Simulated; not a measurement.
Phonon calculation of AlNi

AlNi (2 atoms in the cell), computed with DFT PBEsol, scalar-relativistic, plane waves, PAW, no spin polarisation.

The structure derives from a Materials Project entry. Some settings of this run were made unusual or wrong on purpose. Figures and captions count atoms from 1; the log counts them from 0 in places.

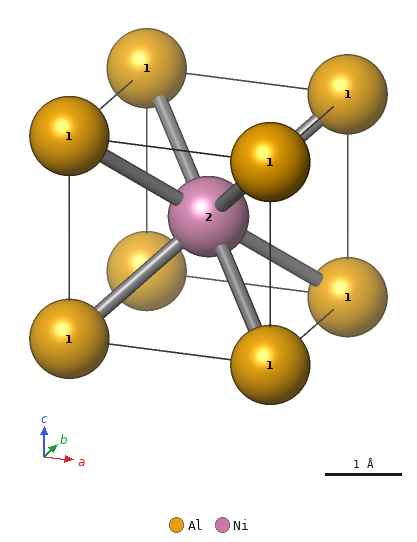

Fig. 1: The input geometry (ball-and-stick view of the cell of the calculation, seen slightly off an axis; atoms are numbered from 1 in the order of the input).

### Input
```yaml
crystal:
  lattice:
    - [2.0240845329, -2.0240834525, 0.0]
    - [2.0240845329, 2.0240834525, 0.0]
    - [0.0, 0.0, 2.8647504702]
  atoms:
    - { symbol: Al, position: [0.0, 0.0, 0.0] }
    - { symbol: Ni, position: [0.5, 0.5, 0.5] }
basis:
  ecutwfc: 420
kpoints:
  mp_grid: { grid: [1, 1, 1] }
hamiltonian:
  xc: pbesol
scf:
  occupations: { method: fermi_dirac, width: 0.15 }
  max_iter: 70
output:
  eigenvalues: true
phonons:
  method: dfpt
```

Machine: 1 thread of Arm Neoverse V1, 24 GiB of memory available, shared host.

Run as:
```bash
dft run input.yaml --threads 1 --pin off --max-ram 3072MiB --backend cpu --events-out ev --progress --plain --runs-dir out
```

### Log
```
Warning: crystal.lattice, of which some number shows no typed digit to judge by, misses the space group found at crystal.symmetry.tolerance 1.0e-5 by more than rounding, which is why this is a warning: the operation that it misses by the most changes a squared length by the fraction 1.07e-6, and from 1e-6 on that is taken for a strain and not for rounding. The run uses the lattice that is a stretch of the typed one, with no rotation, onto the one that keeps every operation to a double's rounding (on a very oblique basis the stretch itself rounds by more); the deck's lattice vector that moved farthest moved by 7.64e-7 Å. To run the lattice as typed, set crystal.symmetry.tolerance under 1.06e-6, the least fraction by which an operation that the lattice misses changes a squared length (the same key also sets how far an atom may lie from its image, so lowering it can lose operations that the atoms keep only within it), or set crystal.symmetry.detect: false (a key that needs symmetry detection or time reversal refuses this as the deck is read). crystal.lattice made exact, in Å and degrees: [[2.024083992700072, -2.024083992700072, 0.0], [2.024083992700072, 2.024083992700072, 0.0], [0.0, 0.0, 2.8647504702]]. Pasted over the deck's crystal.lattice, beside positions in fractional coordinates, it runs the same cell (given as lengths and angles, that cell in the form's own orientation, a rigid turn of the misfit's size from the one run here, for which a checkpoint.post_process_only pass over this run's state can be refused: where this run relaxes nothing, give such a pass this deck's own crystal.lattice, as typed; behind a relaxation, as crystal.lattice, the state's own cell, identity.cell in its checkpoint.json), and a matrix so pasted ends this notice, except on a very skew basis of the lattice, where the rounding of the pasted numbers themselves can read as a misfit: the cell is then moved again, and that move is told again. The lattice as run is in this notice's lattice.as_run_ang field (Run.prep()["deck_notices"] in Python, the deck_notice line of an events file, deck_notices of dft run --dry-run=json, or deck_notices in record.json in the deck's checkpoint.write directory).
Engine: dft, aarch64-unknown-linux-gnu
Pseudopotentials: kind: paw
Pseudopotential: Al, paw, valence charge 3, recommended cutoff 420 eV (normal), Al.paw
Pseudopotential: Ni, paw, valence charge 18, recommended cutoff 420 eV (normal), Ni.paw
Functional definition: PBEsol
  exchange = pbesol_x
  correlation = pbesol_c
Crystal: 2 atoms, lattice volume = 23.473 Å³
Basis set: ecut = 420 eV, 461 PW (Γ), exchange–correlation on 40×40×40 points (8 copies of the dense FFT grid, shifted against one another)
Bands: 15, of which v1, the nominal top of the filled ones, is band 11 counted from 1 (10 counted from 0)
Symmetry: 16 space group operations
k-points: 1
Non-local potential: Al, projectors of the file, l = 0: 2, l = 1: 2, l = 2: 1
Non-local potential: Ni, projectors of the file, l = 0: 3, l = 1: 2, l = 2: 3, l = 3: 1
PAW form: soft (Blöchl's): semilocal exchange-correlation on the pseudo side does not see the compensation charge
PAW frozen core: Al, regenerated for the run's functional, and the local potential with it (the file was generated under x = pbe(κ = 0.804, μ = 0.2195149727645171), c = pbe(β = 0.06672455060314922))
PAW frozen core: Ni, regenerated for the run's functional, and the local potential with it (the file was generated under x = pbe(κ = 0.804, μ = 0.2195149727645171), c = pbe(β = 0.06672455060314922))
PAW one-centre angular grid: Al, 110 points (default); XC on 64 Gauss nodes
PAW one-centre angular grid: Ni, 590 points (default); XC on 64 Gauss nodes
Initial density: superposition of atomic densities (neutral atoms: chi_scale 0, normalization atom), corrected by the library's trained network
Initial wavefunctions: pseudopotential atomic-orbital guess
Functional: x = pbesol(κ = 0.804, μ = 0.12345679012345678), c = pbesol(β = 0.046)
SCF iter   1: F=—  HF=-6329.077336 eV  |F-HF|=—  |Δ(HF+E_count)|=         —  Δρ=1.50e-1  dr2=4.09e0  ethr=1.77e-3  ⟨swp⟩=5.0  Hψ=76  notcnv=0
preconditioner: auto → none  [insulator: Δε(μ)=6.966 eV  Ē_g=10.293 eV  σ=0.150 eV  W_gap=0.82  n_scr=6 (ndim 8)  ℏωp=27.6 eV  f_vac=0.000  D(μ)=5.55/eV (n_scr^D=92)  ε∞_Penn≈8.2]
SCF iter   2: F=—  HF=-6329.943247 eV  |F-HF|=—  |Δ(HF+E_count)|=   8.66e-1  Δρ=2.58e-1  dr2=8.96e0  ethr=1.77e-3  ⟨swp⟩=4.0  Hψ=48  notcnv=0  recentre
SCF iter   3: F=—  HF=-6328.288208 eV  |F-HF|=—  |Δ(HF+E_count)|=    1.66e0  Δρ=4.40e-2  dr2=3.06e-1  ethr=1.77e-3  ⟨swp⟩=4.0  Hψ=42  notcnv=0
SCF iter   4: F=—  HF=-6328.212508 eV  |F-HF|=—  |Δ(HF+E_count)|=   7.57e-2  Δρ=1.76e-2  dr2=6.70e-2  ethr=1.46e-3  ⟨swp⟩=2.0  Hψ=25  notcnv=0
SCF iter   5: F=—  HF=-6328.200488 eV  |F-HF|=—  |Δ(HF+E_count)|=   1.20e-2  Δρ=4.92e-3  dr2=4.30e-3  ethr=3.19e-4  ⟨swp⟩=2.0  Hψ=17  notcnv=0
SCF iter   6: F=—  HF=-6328.199659 eV  |F-HF|=—  |Δ(HF+E_count)|=   8.29e-4  Δρ=8.40e-4  dr2=1.09e-4  ethr=2.05e-5  ⟨swp⟩=2.0  Hψ=24  notcnv=0
SCF iter   7: F=—  HF=-6328.199642 eV  |F-HF|=—  |Δ(HF+E_count)|=   1.71e-5  Δρ=5.05e-5  dr2=5.55e-7  ethr=5.20e-7  ⟨swp⟩=2.0  Hψ=18  notcnv=0
SCF iter   8: F=—  HF=-6328.199653 eV  |F-HF|=—  |Δ(HF+E_count)|=   1.18e-5  Δρ=3.96e-6  dr2=1.40e-9  ethr=2.64e-9  ⟨swp⟩=3.0  Hψ=24  notcnv=0
SCF iter   9: F=—  HF=-6328.199653 eV  |F-HF|=—  |Δ(HF+E_count)|=  1.49e-10  Δρ=8.95e-7  dr2=7.32e-11  ethr=6.66e-12  ⟨swp⟩=3.0  Hψ=25  notcnv=0
SCF iter  10: F=-6328.199653 eV  HF=-6328.199653 eV  |F-HF|=0.00e0  |Δ(HF+E_count)|=  9.09e-12  Δρ=9.08e-8  dr2=2.36e-12  ethr=1.00e-12  ⟨swp⟩=4.0  Hψ=58  notcnv=0
SCF 1 converged in 10 iterations: F = -6328.199653 eV  dr2 = 2.36e-12
  greatest PAW one-centre occupation: 1.003 electrons in one spin orbital (limit 2), on the Ni atom at site 1 (counted from 0), in its partial waves of l = 1
```

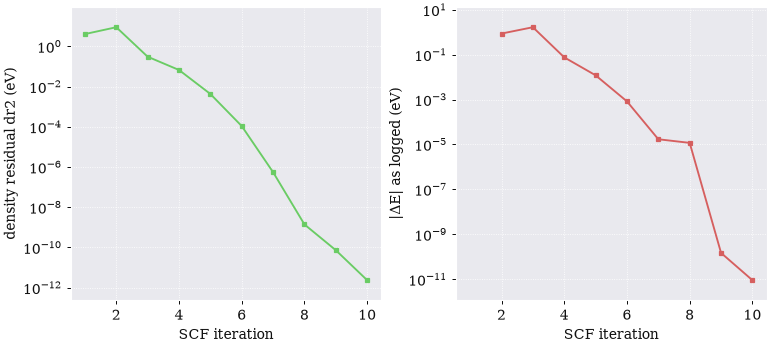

Fig. 2: Convergence of the self-consistent field: density residual dr2 and size of the energy change against the SCF iteration. The residual comes down, with one marked jump up, by a factor of about 2, at step 2.

```
DFPT response loops at Γ: preconditioner auto → Kerker (q_TF=auto, 2.678 Å⁻¹) (partly filled bands, converged f_vac=0.000); β = 1.00, the filter's whole step (`scf.mixing.beta` (0.50) is not read by the response loops under this deck's `scf.mixing.preconditioner`; to damp them name `kerker` or `kerker_dos`, under which they read `scf.mixing.beta`, and type it under 1.00, their step now; both keys bind the ground state too); Broyden in place of MSR1
SCF converged after 10 iterations
Free energy (F): -6328.199653 eV
Harris-Foulkes:  -6328.199653 eV  (|F-HF|=0.00e0)
Internal energy: -6327.794721 eV  (E = F + TS)
E sigma→0 (E₀):  -6327.997187 eV
Entropy (-TS):   -0.404932 eV (-202.466 meV/atom)
Fermi energy:    19.373502 eV
--- Per-component energies (eV) ---
  E_band       = -290.581055
  E_kinetic    = 323.982581
  E_local      = -4478.411301  (includes V_loc(G=0)·N_el)
  E_nonlocal   = 660.818905
  E_hartree    = 1949.760912
  E_xc         = -126.154176
  E_vxc        = -141.407844  (∫ρ·V_xc dr)
  E_paw        = -2064.407339  (= ΣΔE_a)
  E_vpaw       = -555.085545  (= ΣTr[D̂ρ^β])
  E_aug_tail   = 0.000436  (compensation charges beyond the density's cutoff)
  E_ewald      = -2593.601166
  E_core_change = 0.216428  (= ΣΔE_core)
  E_smearing   = -0.404932  (= −TS)
  E_closure    = -0.000000  (closes the sum)
  Σ components = -6328.199653   (vs F -6328.199653, Δ=0.00e0)
--- Band table (eV) ---
  k-point 0: bands = ["-86.2816", "-46.9012", "-46.9012", "-46.8995", "2.8013", "12.3445", "12.3472", "14.7969", "14.7969", "14.7991", "19.5953", "19.6254", "19.6254", "22.6791", "22.6818"]
--- Phonons (Γ-DFPT): 4 representative perturbations + reference, on 1 of 1 k-point (Σ response iterations 24) ---
  k mesh reduced under 2 symmetry operations, with k and −k counted as one. Each operation leaves every solved perturbation unchanged. A smaller set is not used because it would not reduce the number of displacements times k-points to solve
  ASR residual: 9.723e-5 → 0.000e0 eV/Å²; symmetrization residual: 1.800e-5 eV/Å²
  ASR residual per site (eV/Å²): 4.13e-5 9.72e-5
  Γ frequencies (cm⁻¹): 0.00 0.00 0.00 104.22 104.22 104.65
  non-analytic LO–TO correction: not included (Born effective charges unavailable; polar crystals: no LO–TO splitting at Γ)
```

### Outcome

| quantity | value |
| --- | --- |
| outcome | converged |
| space group (tolerance 0.01 Å) | Pm-3m (221) |
| electrons treated | 21 |
| free energy | −6328.1997 eV |
| Fermi energy | 19.374 eV |
| gap on the k-point mesh | none (metallic) |
| wall time | 1.1 s |
| peak memory | 0.28 GiB |

Some settings of this run were drawn to be unusual or wrong. It converged; results that depend on the unusual settings are not reference values. The k-point mesh is coarse (a preliminary or cheap run), so energies and forces are approximate. Results for this metal are sensitive to the k-point mesh. Warnings of the run: the structure was made exactly symmetric.
